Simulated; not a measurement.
# HfNCl monolayer: density of states by element and shell

HfNCl monolayer; a = 3.565 Å in the plane. Calculated with the PBEsol functional (a plane-wave cutoff of 420 eV and 12 × 12 × 1 k-points). The curves are smoothed (Gaussian, σ = 0.11 eV). Zero is the top of the valence band.

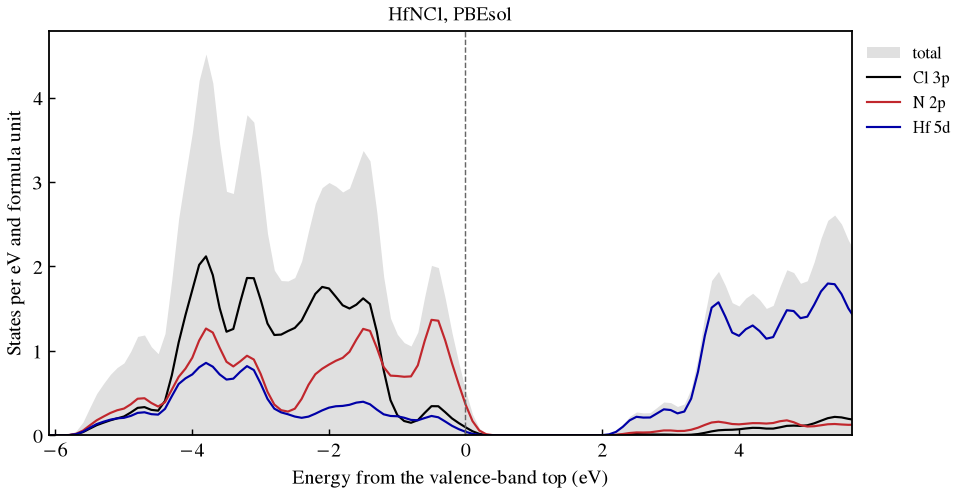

The uppermost 1 eV of the filled states is mostly N 2p (68 %) with Cl 3p (16 %) and Hf 5d (13 %). Above the gap of 2.3 eV, the first 1.5 eV of empty states are mainly Hf 5d (81 %) with N 2p (10 %). The upper valence band spans 5.5 eV and holds 12 electrons per formula unit.

PBEsol as a rule gives too small a gap. The run has no spin–orbit coupling, which matters for Hf.

The run (SCF, states at listed k-points, fields at the nuclei and DOS, PBEsol, HfNCl, 6 atoms, k-mesh 12×12×1, cutoff 420 eV) took 13 s on 4 threads of Arm Neoverse V1, shared host.
